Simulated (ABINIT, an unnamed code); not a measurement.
# CuCl (Nantokite): zone-centre phonons

Which modes does CuCl (Nantokite) have at the zone centre?

Main program and level: ABINIT 10.8.3; DFT LDA, scalar-relativistic, plane waves, PseudoDojo norm-conserving pseudopotentials.

The database entry behind the starting cell differs from later determinations by our own check (0.1 to 0.3 % short, probably kX units), so it need not match the best structure at ambient conditions.

In doubt: a PseudoDojo file used here is known to give poor structures and forces, which bears on pressures, cells, forces and phonons.

## 1. Set-up

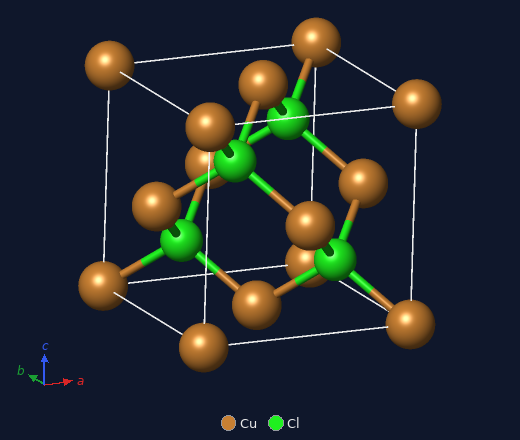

Start, viewed slightly off an axis; copper orange, chlorine green. This picture shows the conventional cell, with its axes. Bonds to atoms that aren't drawn are left out. Some periodic images of atoms are drawn too.

## 2. Relaxation

The harmonic expansion needs vanishing forces, and a free crystal bears no stress, so cell and atoms are brought to rest. Stress is more sensitive to the basis than forces are: the last 3 Ha under the cutoff are smoothed with ecutsm, and the cutoff is raised above that of the later runs.

The starting cell comes from a relaxation made beforehand in the unnamed code (LDA, PseudoDojo NC).

Contents of relax.abi:

```
# relaxation
ionmov 2
optcell 2
dilatmx 1.08
ntime 40
tolmxf 1.0d-05
tolvrs 1.0d-14
prtwf 0
prtden 0
chksymtnons 0

# basis, mesh and filling
ecut 51.0
ecutsm 3.0
ngkpt 8 8 8
nshiftk 1
shiftk 0.0 0.0 0.0
istwfk *1
occopt 1
nband 13
nstep 100
diemac 9.0
prtebands 0
prtgsr 0
useylm 1

# cell and atoms
acell 6.957485046 6.957485046 6.957485046
rprim 
    0.0 0.7071067812 0.7071067812
    0.7071067812 0.0 0.7071067812
    0.7071067812 0.7071067812 0.0
ntypat 2
znucl 29 17
natom 2
typat 1 2
xred 
    0.0 0.0 0.0
    0.25 0.25 0.25
pp_dirpath "./pseudo"
pseudos "Cu.upf, Cl.upf"
```

Launch:

```console
> OMP_NUM_THREADS=1 mpirun -n 4 abinit relax.abi > relax.log
```

Numbers of over 12 decimals in the logs are rounded to 6 here.

relax.abo, the main output file:

```text
[banners, grids, parts of the stress and lines that vanish by symmetry left out]
- input  file    -> relax.abi
- output file    -> relax.abo
- root for input  files -> relaxi
[...]
Symmetries : space group F-4 3 m (#216); Bravais cF (face-center cubic)
[...]
mpw =        5238          nfft =      125000          nkpt =          29
[...]
== DATASET  1 ==================================================================
[...]
cutoff_energies: {ecut:  51.0, pawecutdg:  -1.0, }
[...]
ETOT  1  -196.04252579365    -1.960E+02 2.419E-01 5.939E+04
 ETOT  2  -194.43369221958     1.609E+00 3.313E-01 1.391E+05
 ETOT  3  -204.06826356351    -9.635E+00 1.747E-01 2.151E+04
 ETOT  4  -205.13610293177    -1.068E+00 9.826E-03 9.469E+03
 ETOT  5  -205.47104359992    -3.349E-01 3.993E-03 4.877E+03
[...]
ETOT 47  -205.89054677241     6.679E-12 1.413E-12 4.549E-13
 ETOT 48  -205.89054677241    -9.095E-13 3.316E-13 3.369E-15
 At SCF step   48       vres2   =  3.37E-15 < tolvrs=  1.00E-14 =>converged.
[...]
sigma(1 1)=  2.74308883E-08  sigma(3 2)=  0.00000000E+00
  sigma(2 2)=  2.74308883E-08  sigma(3 1)=  0.00000000E+00
  sigma(3 3)=  2.74308883E-08  sigma(2 1)=  0.00000000E+00
[...]
convergence: {deltae: -9.095E-13, res2:  3.369E-15, residm:  3.316E-13, diffor: null, }
etotal    :  -2.05890547E+02
[...]
At Broyd/MD step   1, gradients are converged :
[...]
sigma(1 1)=  2.74308883E-08  sigma(3 2)=  0.00000000E+00
  sigma(2 2)=  2.74308883E-08  sigma(3 1)=  0.00000000E+00
  sigma(3 3)=  2.74308883E-08  sigma(2 1)=  0.00000000E+00
[...]
- sigma(1 1)=  8.07044597E-04  sigma(3 2)=  0.00000000E+00
- sigma(2 2)=  8.07044597E-04  sigma(3 1)=  0.00000000E+00
- sigma(3 3)=  8.07044597E-04  sigma(2 1)=  0.00000000E+00
[...]
fcart     -0.0000000000E+00 -0.0000000000E+00 -0.0000000000E+00
           strten      2.7430888316E-08  2.7430888313E-08  2.7430888311E-08
================================================================================

[key lines of the parts left out:]
pressure_GPa:  -8.0704E-04
Total energy (etotal) [Ha]= -2.05890546772414E+02
```

Run time: 82 s. Hardware: 4 MPI ranks of Arm Neoverse V1, shared host.

Little changed from the start: no atom moved by 0.005 Å and no cell edge by 0.1 %.

This step gave:

| Item | Value |
| --- | --- |
| volume per atom | 17.64 Å³ |
| pressure | -8.07e-4 GPa |

## 3. Ground state

The response is built on these wavefunctions, so the potential is converged far more tightly than an energy would need. The mesh is shifted off Γ, since shifted meshes converge sums over the zone faster.

Contents of gs.abi:

```
# ground state
tolvrs 1.0d-16
prtden 1
prtwf 1

# basis, mesh and filling
ecut 42.0
ngkpt 6 6 6
nshiftk 4
shiftk 
    0.5 0.5 0.5
    0.5 0.0 0.0
    0.0 0.5 0.0
    0.0 0.0 0.5
istwfk *1
occopt 1
nband 13
nstep 100
diemac 9.0
prtebands 0
prtgsr 0
useylm 1

# cell and atoms
acell 6.957485046 6.957485046 6.957485046
rprim 
    0.0 0.7071067812 0.7071067812
    0.7071067812 0.0 0.7071067812
    0.7071067812 0.7071067812 0.0
ntypat 2
znucl 29 17
natom 2
typat 1 2
xred 
    0.0 0.0 0.0
    0.25 0.25 0.25
pp_dirpath "./pseudo"
pseudos "Cu.upf, Cl.upf"
```

Launch:

```console
> OMP_NUM_THREADS=1 mpirun -n 4 abinit gs.abi > gs.log
```

gs.abo, the main output file:

```text
[banners, grids, parts of the stress and lines that vanish by symmetry left out]
- input  file    -> gs.abi
- output file    -> gs.abo
- root for input  files -> gsi
[...]
Symmetries : space group F-4 3 m (#216); Bravais cF (face-center cubic)
[...]
mpw =        3107          nfft =       91125          nkpt =          28
[...]
== DATASET  1 ==================================================================
[...]
cutoff_energies: {ecut:  42.0, pawecutdg:  -1.0, }
[...]
ETOT  1  -196.77920929606    -1.968E+02 2.128E-01 3.971E+04
 ETOT  2  -195.29877278880     1.480E+00 1.843E-01 9.374E+04
 ETOT  3  -204.24700323601    -8.948E+00 8.140E-02 1.425E+04
 ETOT  4  -205.16774958422    -9.207E-01 5.111E-03 6.581E+03
 ETOT  5  -205.48774789302    -3.200E-01 3.179E-03 3.404E+03
[...]
ETOT 40  -205.89031925859     2.871E-12 9.690E-16 1.883E-16
 ETOT 41  -205.89031925859     5.798E-12 2.493E-16 3.389E-17
 At SCF step   41       vres2   =  3.39E-17 < tolvrs=  1.00E-16 =>converged.
[...]
sigma(1 1)=  2.14372292E-05  sigma(3 2)=  0.00000000E+00
  sigma(2 2)=  2.14372292E-05  sigma(3 1)=  0.00000000E+00
  sigma(3 3)=  2.14372292E-05  sigma(2 1)=  0.00000000E+00
[...]
convergence: {deltae:  5.798E-12, res2:  3.389E-17, residm:  2.493E-16, diffor: null, }
etotal    :  -2.05890319E+02
[...]
sigma(1 1)=  2.14372292E-05  sigma(3 2)=  0.00000000E+00
  sigma(2 2)=  2.14372292E-05  sigma(3 1)=  0.00000000E+00
  sigma(3 3)=  2.14372292E-05  sigma(2 1)=  0.00000000E+00
[...]
- sigma(1 1)=  6.30705058E-01  sigma(3 2)=  0.00000000E+00
- sigma(2 2)=  6.30705058E-01  sigma(3 1)=  0.00000000E+00
- sigma(3 3)=  6.30705058E-01  sigma(2 1)=  0.00000000E+00
[...]
fcart     -1.0689856882E-31 -1.0689856882E-31  3.2069570645E-31
           strten      2.1437229196E-05  2.1437229196E-05  2.1437229196E-05
================================================================================

[key lines of the parts left out:]
pressure_GPa:  -6.3071E-01
```

The job ended after 47 s (4 MPI ranks; 3.1 min of CPU time).

Read from the output:

```
pressure : -0.6307 GPa
```

The cell stands at -0.63 GPa: the relaxation ran with a smoothed and higher cutoff and on another k mesh.

## 4. The gap at rest

Empty bands on the ground state's density check that the gap assumed so far is there in this cell.

Contents of gap.abi:

```
# empty bands on the ground state's density
iscf -2
getden_filepath "gso_DEN"
tolwfr 1.0d-12
nbdbuf 2
prtwf 0

# basis, mesh and filling
ecut 42.0
ngkpt 8 8 8
nshiftk 1
shiftk 0.0 0.0 0.0
istwfk *1
occopt 1
nband 17
nstep 100
diemac 9.0
prtebands 0
prtgsr 0
useylm 1

# cell and atoms
acell 6.957485046 6.957485046 6.957485046
rprim 
    0.0 0.7071067812 0.7071067812
    0.7071067812 0.0 0.7071067812
    0.7071067812 0.7071067812 0.0
ntypat 2
znucl 29 17
natom 2
typat 1 2
xred 
    0.0 0.0 0.0
    0.25 0.25 0.25
pp_dirpath "./pseudo"
pseudos "Cu.upf, Cl.upf"
```

Launch:

```console
> OMP_NUM_THREADS=1 mpirun -n 4 abinit gap.abi > gap.log
```

gap.abo, the main output file:

```text
[banners, grids, parts of the stress and lines that vanish by symmetry left out]
- input  file    -> gap.abi
- output file    -> gap.abo
- root for input  files -> gapi
[...]
Symmetries : space group F-4 3 m (#216); Bravais cF (face-center cubic)
[...]
mpw =        3119          nfft =       91125          nkpt =          29
[...]
== DATASET  1 ==================================================================
[...]
cutoff_energies: {ecut:  42.0, pawecutdg:  -1.0, }
[...]
-outvars: echo values of variables after computation
            acell      6.9574850460E+00  6.9574850460E+00  6.9574850460E+00 Bohr
================================================================================
```

It took 14 s on 4 MPI ranks.

Numbers from this step:

```
gap on the k-mesh : 0.6210 eV
```

In this cell the gap on the mesh is 0.62 eV, direct, so fixed occupations hold.

## 5. Linear response at Γ

The derivative of the wavefunctions by k comes first, since the response to a field is built on it; then the field and the displacements that symmetry doesn't supply are solved at q = 0.

It reads the wavefunctions written in step 3.

Contents of dfpt_gamma.abi:

```
ndtset 2

# common to the responses
getwfk_filepath "gso_WFK"
kptopt 2
nqpt 1
qpt 0.0 0.0 0.0
asr 0
chneut 0

# d/dk
rfelfd1 2
rfdir1 1 1 1
iscf1 -3
tolwfr1 1.0d-20

# displacements, field
rfphon2 1
rfatpol2 1 2
rfdir2 1 1 1
rfelfd2 3
getddk2 1
tolvrs2 1.0d-10
prtwf2 0

# basis, mesh and filling
ecut 42.0
ngkpt 6 6 6
nshiftk 4
shiftk 
    0.5 0.5 0.5
    0.5 0.0 0.0
    0.0 0.5 0.0
    0.0 0.0 0.5
istwfk *1
occopt 1
nband 13
nstep 100
diemac 9.0
prtebands 0
prtgsr 0
useylm 1

# cell and atoms
acell 6.957485046 6.957485046 6.957485046
rprim 
    0.0 0.7071067812 0.7071067812
    0.7071067812 0.0 0.7071067812
    0.7071067812 0.7071067812 0.0
ntypat 2
znucl 29 17
natom 2
typat 1 2
xred 
    0.0 0.0 0.0
    0.25 0.25 0.25
pp_dirpath "./pseudo"
pseudos "Cu.upf, Cl.upf"
```

Launch:

```console
> OMP_NUM_THREADS=1 mpirun -n 4 abinit dfpt_gamma.abi > dfpt_gamma.log
```

dfpt_gamma.abo, the main output file:

```text
[banners, grids, parts of the stress and lines that vanish by symmetry left out]
- input  file    -> dfpt_gamma.abi
- output file    -> dfpt_gamma.abo
- root for input  files -> dfpt_gammai
[...]
DATASET    1 : space group F-4 3 m (#216); Bravais cF (face-center cubic)
[...]
nfft =       91125          nkpt =         432
[...]
DATASET    2 : space group F-4 3 m (#216); Bravais cF (face-center cubic)
[...]
nfft =       91125          nkpt =         432
[...]
== DATASET  1 ==================================================================
[...]
cutoff_energies: {ecut:  42.0, pawecutdg:  -1.0, }
[...]
- 17.00000   7.00000  180309                  znucl, zion, pspdat
[...]
Perturbation : derivative vs k along direction   1
[...]
-ETOT  1  -34.294610505007     -3.429E+01 7.857E-01 0.000E+00
 ETOT  2  -34.908058092178     -6.134E-01 1.071E-01 0.000E+00
 ETOT  3  -34.977518044890     -6.946E-02 6.977E-02 0.000E+00
 ETOT  4  -34.991964192640     -1.445E-02 4.017E-02 0.000E+00
 ETOT  5  -34.996384495221     -4.420E-03 2.514E-02 0.000E+00
[...]
At SCF step   99   max residual=  9.99E-21 < tolwfr=  1.00E-20 =>converged.
[...]
Perturbation : derivative vs k along direction   2
[...]
-ETOT  1  -34.294610504568     -3.429E+01 7.857E-01 0.000E+00
[...]
At SCF step   99   max residual=  9.99E-21 < tolwfr=  1.00E-20 =>converged.
[...]
Perturbation : derivative vs k along direction   3
[...]
-ETOT  1  -34.294610504130     -3.429E+01 7.857E-01 0.000E+00
[...]
At SCF step   99   max residual=  9.99E-21 < tolwfr=  1.00E-20 =>converged.
[...]
1        1       0.8519707752    0.0000000000
     1        2       0.4259853876    0.0000000000
     1        3       0.4259853876    0.0000000000
     2        1       0.4259853876    0.0000000000
     2        2       0.8519707752    0.0000000000
     2        3       0.4259853876    0.0000000000
     3        1       0.4259853876    0.0000000000
     3        2       0.4259853876    0.0000000000
     3        3       0.8519707752    0.0000000000
[...]
== DATASET  2 ==================================================================
[...]
cutoff_energies: {ecut:  42.0, pawecutdg:  -1.0, }
[...]
Perturbation : displacement of atom   1   along direction   1
[...]
-ETOT  1   30.996464857461     -2.458E+04 4.021E+01 6.769E+03
[...]
At SCF step   40       vres2   =  4.98E-11 < tolvrs=  1.00E-10 =>converged.
[...]
Perturbation : displacement of atom   2   along direction   1
[...]
-ETOT  1   4.354196     -5.719E+02 2.590E+00 3.927E+02
[...]
At SCF step   57       vres2   =  1.62E-11 < tolvrs=  1.00E-10 =>converged.
[...]
Perturbation : homogeneous electric field along direction   1
[...]
-ETOT  1  -91.054755866339     -9.105E+01 8.194E+01 4.079E+04
[...]
ETOT 16  -107.72163630139     -6.126E-04 4.920E-03 4.599E-04
 ETOT 17  -107.72201137532     -3.751E-04 4.544E-03 1.575E-02
```

Wall time 71 min (4 MPI ranks).

The run was cut off at its time limit.

(Continued in part 2 of 2.)

[Host names and launcher messages were left out of these logs when they were recorded.]

[Logs are printed without paths, hosts, clocks, repeated set-up lines and the standing remarks that a program may print on its own settings, such as how far it seeks lower states.]

[Hosts, paths, dates, database ids (printed as entryN), source tags and the programs' standing remarks are cut or masked in the printed files.]
